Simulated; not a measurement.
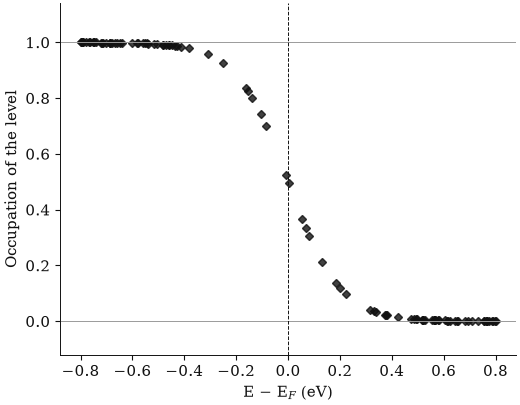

Occupations of the one-electron levels of the k mesh against their energy, from a run on RhPb, space group P6/mmm, 6 atoms in the cell, with the program.

Name the smearing function and its width.

Answer. Fermi-Dirac smearing with a width of 0.1 eV. The occupations stay between 0 and 1 and have long exponential tails; the slope at the Fermi level is 1/(4 × width).

Time and hardware: the run behind this (6 atoms in its input) needed 19 min (wall time) on one thread of Arm Neoverse V1. The host was shared, so the time is rough. The program was a development build.
